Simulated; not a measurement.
## Sb2S3 (Stibnite, Pnma): phonons and vibrational spectra

Task: relax Sb2S3 (Stibnite, Pnma), then find its harmonic phonons.

Method: DFT PBEsol, scalar-relativistic, plane waves, PAW; PAW set soft_1.

Experimental background.

“Phase transition mechanism and bandgap engineering of Sb2S3 at gigapascal pressures” (2021, pmc:9814834) reports for Sb2S3, orthorhombic layered stibnite, by UV-visible absorption, Kubelka-Munk analysis (natural single crystal): band gap (optical gap) 1.73 eV [optical absorption-edge gap of natural crystal; gap type not shown in passage].

**1. Starting point**

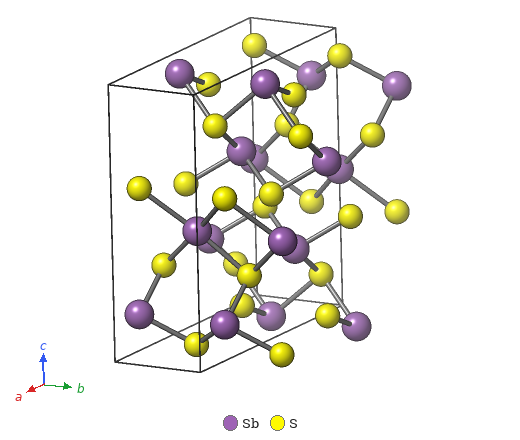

Start, viewed slightly off an axis; antimony purple, sulfur yellow. 1×2×1 cells are drawn.

**2. Relaxation**

Harmonic phonons are second derivatives at a point where the forces vanish, and they are wanted at zero stress, so atoms and cell are relaxed first.

Input file input.yaml:

```yaml
crystal:
  lattice:
    - [11.311, 0.0, 0.0]
    - [0.0, 3.8389, 0.0]
    - [0.0, 0.0, 11.223]
  atoms:
    - { symbol: Sb, position: [0.47061, 0.25, 0.32595] }
    - { symbol: Sb, position: [0.02939, 0.75, 0.82595] }
    - { symbol: Sb, position: [0.97061, 0.25, 0.17405] }
    - { symbol: Sb, position: [0.52939, 0.75, 0.67405] }
    - { symbol: Sb, position: [0.35059, 0.75, 0.03602] }
    - { symbol: Sb, position: [0.14941, 0.25, 0.53602] }
    - { symbol: Sb, position: [0.85059, 0.75, 0.46398] }
    - { symbol: Sb, position: [0.64941, 0.25, 0.96398] }
    - { symbol: S, position: [0.29214, 0.25, 0.19181] }
    - { symbol: S, position: [0.20786, 0.75, 0.69181] }
    - { symbol: S, position: [0.79214, 0.25, 0.30819] }
    - { symbol: S, position: [0.70786, 0.75, 0.80819] }
    - { symbol: S, position: [0.5498, 0.75, 0.123] }
    - { symbol: S, position: [0.9502, 0.25, 0.623] }
    - { symbol: S, position: [0.0498, 0.75, 0.377] }
    - { symbol: S, position: [0.4502, 0.25, 0.877] }
    - { symbol: S, position: [0.3751, 0.75, 0.4389] }
    - { symbol: S, position: [0.1249, 0.25, 0.9389] }
    - { symbol: S, position: [0.8751, 0.75, 0.0611] }
    - { symbol: S, position: [0.6249, 0.25, 0.5611] }
kpoints:
  mp_grid: { grid: [2, 6, 2] }
hamiltonian:
  xc: pbesol
  pseudopotentials: { kind: paw, paw: { folder: soft_1 }, xc_functional: pbe }
scf:
  occupations: { method: gaussian, width: 0.02 }
output:
  forces: true
  stress: true
  eigenvalues: true
relax:
  adjacent_minimum: "off"
  f_tol: 0.005
  max_steps: 80
  cell: { stress_tol: 0.05 }
```

Command:

```
$ dft run input.yaml --threads 16 --pin off --max-ram 61440MiB --backend cuda --events-out ev --progress --plain --runs-dir out --max-vram 78GiB
```

Numbers of over 12 decimals in the logs are rounded to 6 here.

Log:

```text
Engine: dft, aarch64-unknown-linux-gnu
Pseudopotentials: kind: paw
Pseudopotential: Sb, paw, valence charge 15, recommended cutoff 420 eV (normal), soft_1/Sb.paw
Pseudopotential: S, paw, valence charge 6, recommended cutoff 420 eV (normal), soft_1/S.paw
Functional definition: PBEsol
  exchange = pbesol_x
  correlation = pbesol_c
[...]
Crystal: 20 atoms, lattice volume = 487.323 Å³
Basis set: ecut = 420 eV, 9525 PW (Γ), exchange–correlation on 160×54×160 points (8 copies of the dense FFT grid, shifted against one another)
Bands: 116, of which v1, the nominal top of the filled ones, is band 96 counted from 1 (95 counted from 0)
Symmetry: 8 space group operations
Space group: Pnma (ITA 62), of the structure as read, at distance tolerance 7.9e-5 Å
k-points: 16 of 24
Non-local potential: Sb, projectors of the file, l = 0: 2, l = 1: 2, l = 2: 2, l = 3: 1
Non-local potential: S, projectors of the file, l = 0: 2, l = 1: 2, l = 2: 1
PAW form: soft (Blöchl's): semilocal exchange-correlation on the pseudo side does not see the compensation charge
PAW frozen core: Sb, regenerated for the run's functional, and the local potential with it (the file was generated under x = pbe(κ = 0.804, μ = 0.219515), c = pbe(β = 0.066725))
PAW frozen core: S, regenerated for the run's functional, and the local potential with it (the file was generated under x = pbe(κ = 0.804, μ = 0.219515), c = pbe(β = 0.066725))
PAW one-centre angular grid: Sb, 590 points (default); XC on 64 Gauss nodes
PAW one-centre angular grid: S, 110 points (default); XC on 64 Gauss nodes
Initial density: superposition of atomic densities (chi_scale 0.1, normalization cell, long waves kept (reshape's long-wave potential 0.02 eV rms))
Initial wavefunctions: pseudopotential atomic-orbital guess
[...]
Functional: x = pbesol(κ = 0.804, μ = 0.123457), c = pbesol(β = 0.046)
SCF iter   1: F=—  HF=-61890.626513 eV  |F-HF|=—  |Δ(HF+E_count)|=         —  Δρ=2.59e-2  dr2=3.50e0  ethr=3.10e-3  ⟨swp⟩=6.8  Hψ=7884  notcnv=0  defer=16
preconditioner: auto → Resta (q_TF=auto, 2.336 Å⁻¹)  ε∞=5.2  [insulator: Δε(μ)=1.426 eV  Ē_g=8.665 eV  σ=0.020 eV  W_gap=1.00  n_scr=110 (ndim 8)  ℏωp=17.8 eV  f_vac=0.006  D(μ)=0.00/eV (n_scr^D=0)  ε∞_Penn≈5.2]
SCF iter   2: F=—  HF=-61890.039764 eV  |F-HF|=—  |Δ(HF+E_count)|=   5.87e-1  Δρ=1.51e-2  dr2=1.20e0  ethr=1.82e-3  ⟨swp⟩=1.5  Hψ=2179  notcnv=0  defer=142
[...]
SCF iter   9: F=-61889.825056 eV  HF=-61889.825056 eV  |F-HF|=5.97e-9  |Δ(HF+E_count)|=   6.78e-8  Δρ=1.20e-6  dr2=1.11e-8  ethr=5.21e-11  ⟨swp⟩=12.4  Hψ=9405  notcnv=0
SCF 1 converged in 9 iterations: F = -61889.825056 eV  dr2 = 1.11e-8
  greatest PAW one-centre occupation: 0.997 electrons in one spin orbital (limit 2), on the Sb atom at site 7 (counted from 0), in its partial waves of l = 2
relax step   1: F+E_penalty+E_count = -61889.82505565 eV  Δ(F+E_penalty+E_count) = +0.000e0 eV  max|allowed force component| = 2.080e-1 eV/Å  Δτ_max = 0.0000 Å  P = -0.407 GPa  Ω = 487.323 Å³  (9 SCF iters, dr2 threshold 1.00e-7 eV, accepted)
[...]
Crystal: 20 atoms, lattice volume = 456.007 Å³
Basis set: ecut = 420 eV, 8893 PW (Γ), exchange–correlation on 160×54×160 points (8 copies of the dense FFT grid, shifted against one another)
[...]
preconditioner: auto → Resta (q_TF=auto, 2.362 Å⁻¹)  ε∞=5.4  [insulator: Δε(μ)=1.167 eV  Ē_g=8.745 eV  σ=0.020 eV  W_gap=1.00  n_scr=102 (ndim 8)  ℏωp=18.4 eV  f_vac=0.011  D(μ)=0.00/eV (n_scr^D=0)  ε∞_Penn≈5.4]
[...]
SCF 2 converged in 7 iterations: F = -61889.776812 eV  dr2 = 3.28e-7
relax step   2: F+E_penalty+E_count = -61889.77681176 eV  Δ(F+E_penalty+E_count) = +4.824e-2 eV  max|allowed force component| = 3.669e-1 eV/Å  Δτ_max = 0.1143 Å  P = +2.185 GPa  Ω = 456.007 Å³  energy of the carried Pulay correction = +4.830e-3 eV  (7 SCF iters, dr2 threshold 2.00e-6 eV, rejected (line search))
[...]
Crystal: 20 atoms, lattice volume = 475.787 Å³
[...]
the search or the solves at the SCF's close seem to have found levels that the self-consistency loop had missed (the run counts 1). By its estimate they hold under 1e-12 electrons; where the run keeps them, the occupations were computed again with them
SCF 3 converged in 10 iterations: F = -61889.902726 eV  dr2 = 1.18e-10
[...]
SCF 4 converged in 6 iterations: F = -61889.900588 eV  dr2 = 9.52e-7
[...]
SCF 5 converged in 10 iterations: F = -61889.920037 eV  dr2 = 4.51e-11
[...]
SCF 6 converged in 7 iterations: F = -61889.922524 eV  dr2 = 3.47e-8
[...]
SCF 7 converged in 6 iterations: F = -61889.923519 eV  dr2 = 1.79e-8
[...]
SCF 8 converged in 6 iterations: F = -61889.923645 eV  dr2 = 1.09e-9
[...]
SCF 9 converged in 5 iterations: F = -61889.921591 eV  dr2 = 7.33e-11
[...]
SCF converged after 5 iterations
[...]
k-point 2: bands = ["-21.2899", "-21.2898", "-21.2893", "-21.2893", "-21.2871", "-21.2871", "-21.2839", "-21.2839", "-21.2726", "-21.2726", "-21.2710", "-21.2710", "-21.2690", "-21.2690", "-21.2689", "-21.2688", "-21.2460", "-21.2450", "-21.2448", "-21.2444", "-21.2371", "-21.2363", "-21.2360", "-21.2356", "-21.2339", "-21.2338", "-21.2327", "-21.2327", "-21.2295", "-21.2292", "-21.2292", "-21.2291", "-21.2272", "- [...]
  k-point 15: bands = ["-21.2925", "-21.2925", "-21.2925", "-21.2925", "-21.2784", "-21.2784", "-21.2784", "-21.2784", "-21.2764", "-21.2764", "-21.2764", "-21.2764", "-21.2595", "-21.2595", "-21.2595", "-21.2595", "-21.2433", "-21.2433", "-21.2433", "-21.2433", "-21.2385", "-21.2385", "-21.2385", "-21.2385", "-21.2337", "-21.2337", "-21.2337", "-21.2337", "-21.2321", "-21.2321", "-21.2321", "-21.2321", "-21.2253", " [...]
--- Relaxed structure (8 steps of the walk, 6 accepted, 1 SCFs on fresh bases) ---
  F+E_penalty+E_count = -61889.92159091 eV   max|allowed force component| = 3.740e-3 eV/Å   (the final SCF, on the basis selected at the relaxed cell)
  cell:  # Å, volume = 472.6329 Å³
    - [11.308331, 0, 0]
    - [0, 3.830103, -6.3885112735201134e-18]
    - [0, -1.8676772518876823e-17, 10.912268]
  atoms:
    - { symbol: Sb, position: [0.475004, 0.250000, 0.326035] }
    - { symbol: Sb, position: [0.024996, 0.750000, 0.826035] }
    - { symbol: Sb, position: [0.975004, 0.250000, 0.173965] }
    - { symbol: Sb, position: [0.524996, 0.750000, 0.673965] }
    - { symbol: Sb, position: [0.347593, 0.750000, 0.032510] }
    - { symbol: Sb, position: [0.152407, 0.250000, 0.532510] }
    - { symbol: Sb, position: [0.847593, 0.750000, 0.467490] }
    - { symbol: Sb, position: [0.652407, 0.250000, 0.967490] }
    - { symbol: S, position: [0.290442, 0.250000, 0.191495] }
    - { symbol: S, position: [0.209558, 0.750000, 0.691495] }
    - { symbol: S, position: [0.790442, 0.250000, 0.308505] }
    - { symbol: S, position: [0.709558, 0.750000, 0.808505] }
    - { symbol: S, position: [0.548160, 0.750000, 0.126905] }
    - { symbol: S, position: [0.951840, 0.250000, 0.626905] }
    - { symbol: S, position: [0.048160, 0.750000, 0.373095] }
    - { symbol: S, position: [0.451840, 0.250000, 0.873095] }
    - { symbol: S, position: [0.374281, 0.750000, 0.442314] }
    - { symbol: S, position: [0.125719, 0.250000, 0.942314] }
    - { symbol: S, position: [0.874281, 0.750000, 0.057686] }
    - { symbol: S, position: [0.625719, 0.250000, 0.557686] }
```

Wall time 7.7 s (1 × NVIDIA GB200 with 16 threads of Arm Neoverse V2, shared host); peak memory 1.1 GiB.

Step by step:

```tsv
step	energy less that of the first step (eV)	largest force component (eV/Å)	pressure (GPa)	volume (Å³)
1	0.0000	0.2080	-0.41	487.32
2	0.0482	0.3669	2.19	456.01
3	-0.0777	0.1832	0.33	475.79
4	-0.0755	0.2577	-0.41	472.99
5	-0.0950	0.0332	-0.03	474.56
6	-0.0975	0.0194	0.06	472.99
7	-0.0985	0.0095	-0.01	472.90
8	-0.0986	0.0038	0.00	472.63
9	-0.0965	0.0037	0.00	472.63
```

The log counts 1 steps on a newly chosen plane-wave basis, not all of them marked here; energy and pressure can jump at such steps. Relaxation steps 2, 4 were tried and not accepted.

Forces are held to the 8 operations that the run works with; a distortion that breaks them can't arise in this run.

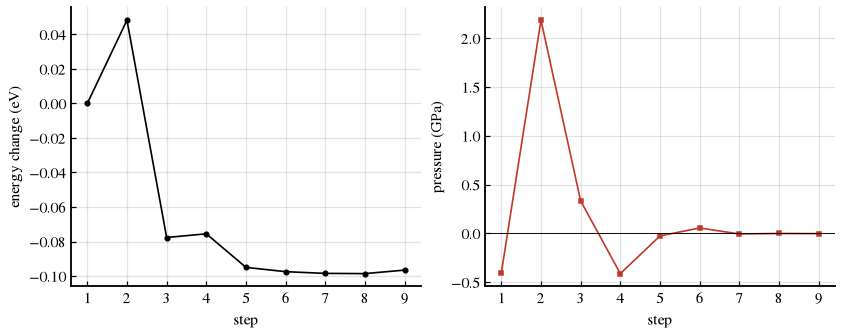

Energy and pressure along the relaxation.

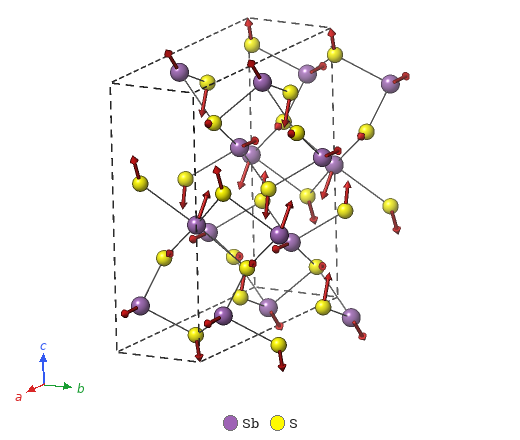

Displacements in the relaxation, exaggerated, measured against the changing cell; the longest in the cell stands for 0.05 Å. 1×2×1 cells are drawn.

```tsv
conventional cell, symmetrised	before	after	change
a (Å)	11.311	11.308	-0.0 %
b (Å)	3.839	3.830	-0.2 %
c (Å)	11.223	10.912	-2.8 %
volume (Å³/atom)	24.37	23.63	-3.0 %
```

The atoms that moved most (Å, as changes of fractional coordinates times the final cell):

```tsv
atom	dx	dy	dz	length
Sb6	0.034	0.000	-0.038	0.051
Sb8	0.034	0.000	0.038	0.051
Sb7	-0.034	0.000	0.038	0.051
Sb5	-0.034	0.000	-0.038	0.051
Sb1	0.050	0.000	0.001	0.050
Sb3	0.050	0.000	-0.001	0.050
Sb4	-0.050	0.000	-0.001	0.050
Sb2	-0.050	0.000	0.001	0.050
```

This step gave:

| Property | Result |
| --- | --- |
| pressure | -0.002890 GPa |
| gap on the k-mesh | 1.218 eV |
| volume per atom | 23.63 Å³ |
| direct gap on mesh | 1.252 eV |

In this step the volume went from 24.37 to 23.63 Å³/atom.

**3. Relaxing to small forces for the phonons**

Phonons need a cell at rest on their own settings, so the relaxation is repeated with tight tolerances on forces and stress, using the mesh and the filling of the phonon run that follows.

Input file input.yaml:

```yaml
crystal:
  lattice:
    - [11.3083310924, 0.0, 0.0]
    - [0.0, 3.8301028456, 0.0]
    - [0.0, 0.0, 10.9122676026]
  atoms:
    - { symbol: Sb, position: [0.4750037147, 0.25, 0.3260345012] }
    - { symbol: Sb, position: [0.0249962853, 0.75, 0.8260345012] }
    - { symbol: Sb, position: [0.9750037147, 0.25, 0.1739654988] }
    - { symbol: Sb, position: [0.5249962853, 0.75, 0.6739654988] }
    - { symbol: Sb, position: [0.3475931465, 0.75, 0.0325098208] }
    - { symbol: Sb, position: [0.1524068535, 0.25, 0.5325098208] }
    - { symbol: Sb, position: [0.8475931465, 0.75, 0.4674901792] }
    - { symbol: Sb, position: [0.6524068535, 0.25, 0.9674901792] }
    - { symbol: S, position: [0.2904419121, 0.25, 0.1914947568] }
    - { symbol: S, position: [0.2095580879, 0.75, 0.6914947568] }
    - { symbol: S, position: [0.7904419121, 0.25, 0.3085052432] }
    - { symbol: S, position: [0.7095580879, 0.75, 0.8085052432] }
    - { symbol: S, position: [0.5481601503, 0.75, 0.1269054368] }
    - { symbol: S, position: [0.9518398497, 0.25, 0.6269054368] }
    - { symbol: S, position: [0.0481601503, 0.75, 0.3730945632] }
    - { symbol: S, position: [0.4518398497, 0.25, 0.8730945632] }
    - { symbol: S, position: [0.3742809939, 0.75, 0.4423140425] }
    - { symbol: S, position: [0.1257190061, 0.25, 0.9423140425] }
    - { symbol: S, position: [0.8742809939, 0.75, 0.0576859575] }
    - { symbol: S, position: [0.6257190061, 0.25, 0.5576859575] }
kpoints:
  mp_grid: { grid: [2, 8, 2] }
hamiltonian:
  xc: pbesol
  pseudopotentials: { kind: paw, paw: { folder: soft_1 }, xc_functional: pbe }
scf:
  occupations: { method: fixed }
output:
  forces: true
  stress: true
  eigenvalues: true
relax:
  adjacent_minimum: "off"
  f_tol: 0.001
  max_steps: 60
  cell: { stress_tol: 0.01 }
```

Log:

```text
[...]
concurrent solve slots: 10 of 16 are kept, ahead of what memory takes: no pass of the eigensolver takes more rounds on 10
[...]
Crystal: 20 atoms, lattice volume = 472.633 Å³
Basis set: ecut = 420 eV, 9265 PW (Γ), exchange–correlation on 160×54×150 points (8 copies of the dense FFT grid, shifted against one another)
Bands: 116, of which v1, the nominal top of the filled ones, is band 96 counted from 1 (95 counted from 0)
Symmetry: 8 space group operations
[...]
- { symbol: S, position: [0.209527, 0.750000, 0.691361] }
    - { symbol: S, position: [0.790473, 0.25, 0.308639] }
    - { symbol: S, position: [0.709527, 0.750000, 0.808639] }
    - { symbol: S, position: [0.548241, 0.750000, 0.126641] }
    - { symbol: S, position: [0.951759, 0.25, 0.626641] }
    - { symbol: S, position: [0.048241, 0.750000, 0.373359] }
    - { symbol: S, position: [0.451759, 0.25, 0.873359] }
    - { symbol: S, position: [0.374341, 0.750000, 0.442332] }
    - { symbol: S, position: [0.125659, 0.25, 0.942332] }
    - { symbol: S, position: [0.874341, 0.750000, 0.057668] }
    - { symbol: S, position: [0.625659, 0.25, 0.557668] }
[key lines of the parts left out:]
SCF converged after 5 iterations
```

Run time: 7.8 s. Hardware: 1 × NVIDIA GB200 with 16 threads; peak memory 1.2 GiB; 54 s of CPU time.

Little changed from the start: no atom moved by 0.005 Å and no cell edge by 0.1 %.

A gap read on the k-mesh alone can miss the band edges.

Numbers from this step:

| Quantity | Value |
| --- | --- |
| pressure | -2.16e-4 GPa |
| gap on the k-mesh | 1.215 eV |
| volume per atom | 23.64 Å³ |
| direct gap on mesh | 1.251 eV |

The largest force component left is 0.18 meV/Å and the pressure is 0.000 GPa, within the tolerances set. The cell now holds 23.64 Å³/atom.

(Part 1 of 3 ends here.)

[Logs are printed without paths, hosts, clocks, repeated set-up lines and the standing remarks that a program may print on its own settings, such as how far it seeks lower states.]

[Hosts, paths, dates, database ids (printed as entryN), source tags and the programs' standing remarks are cut or masked in the printed files.]
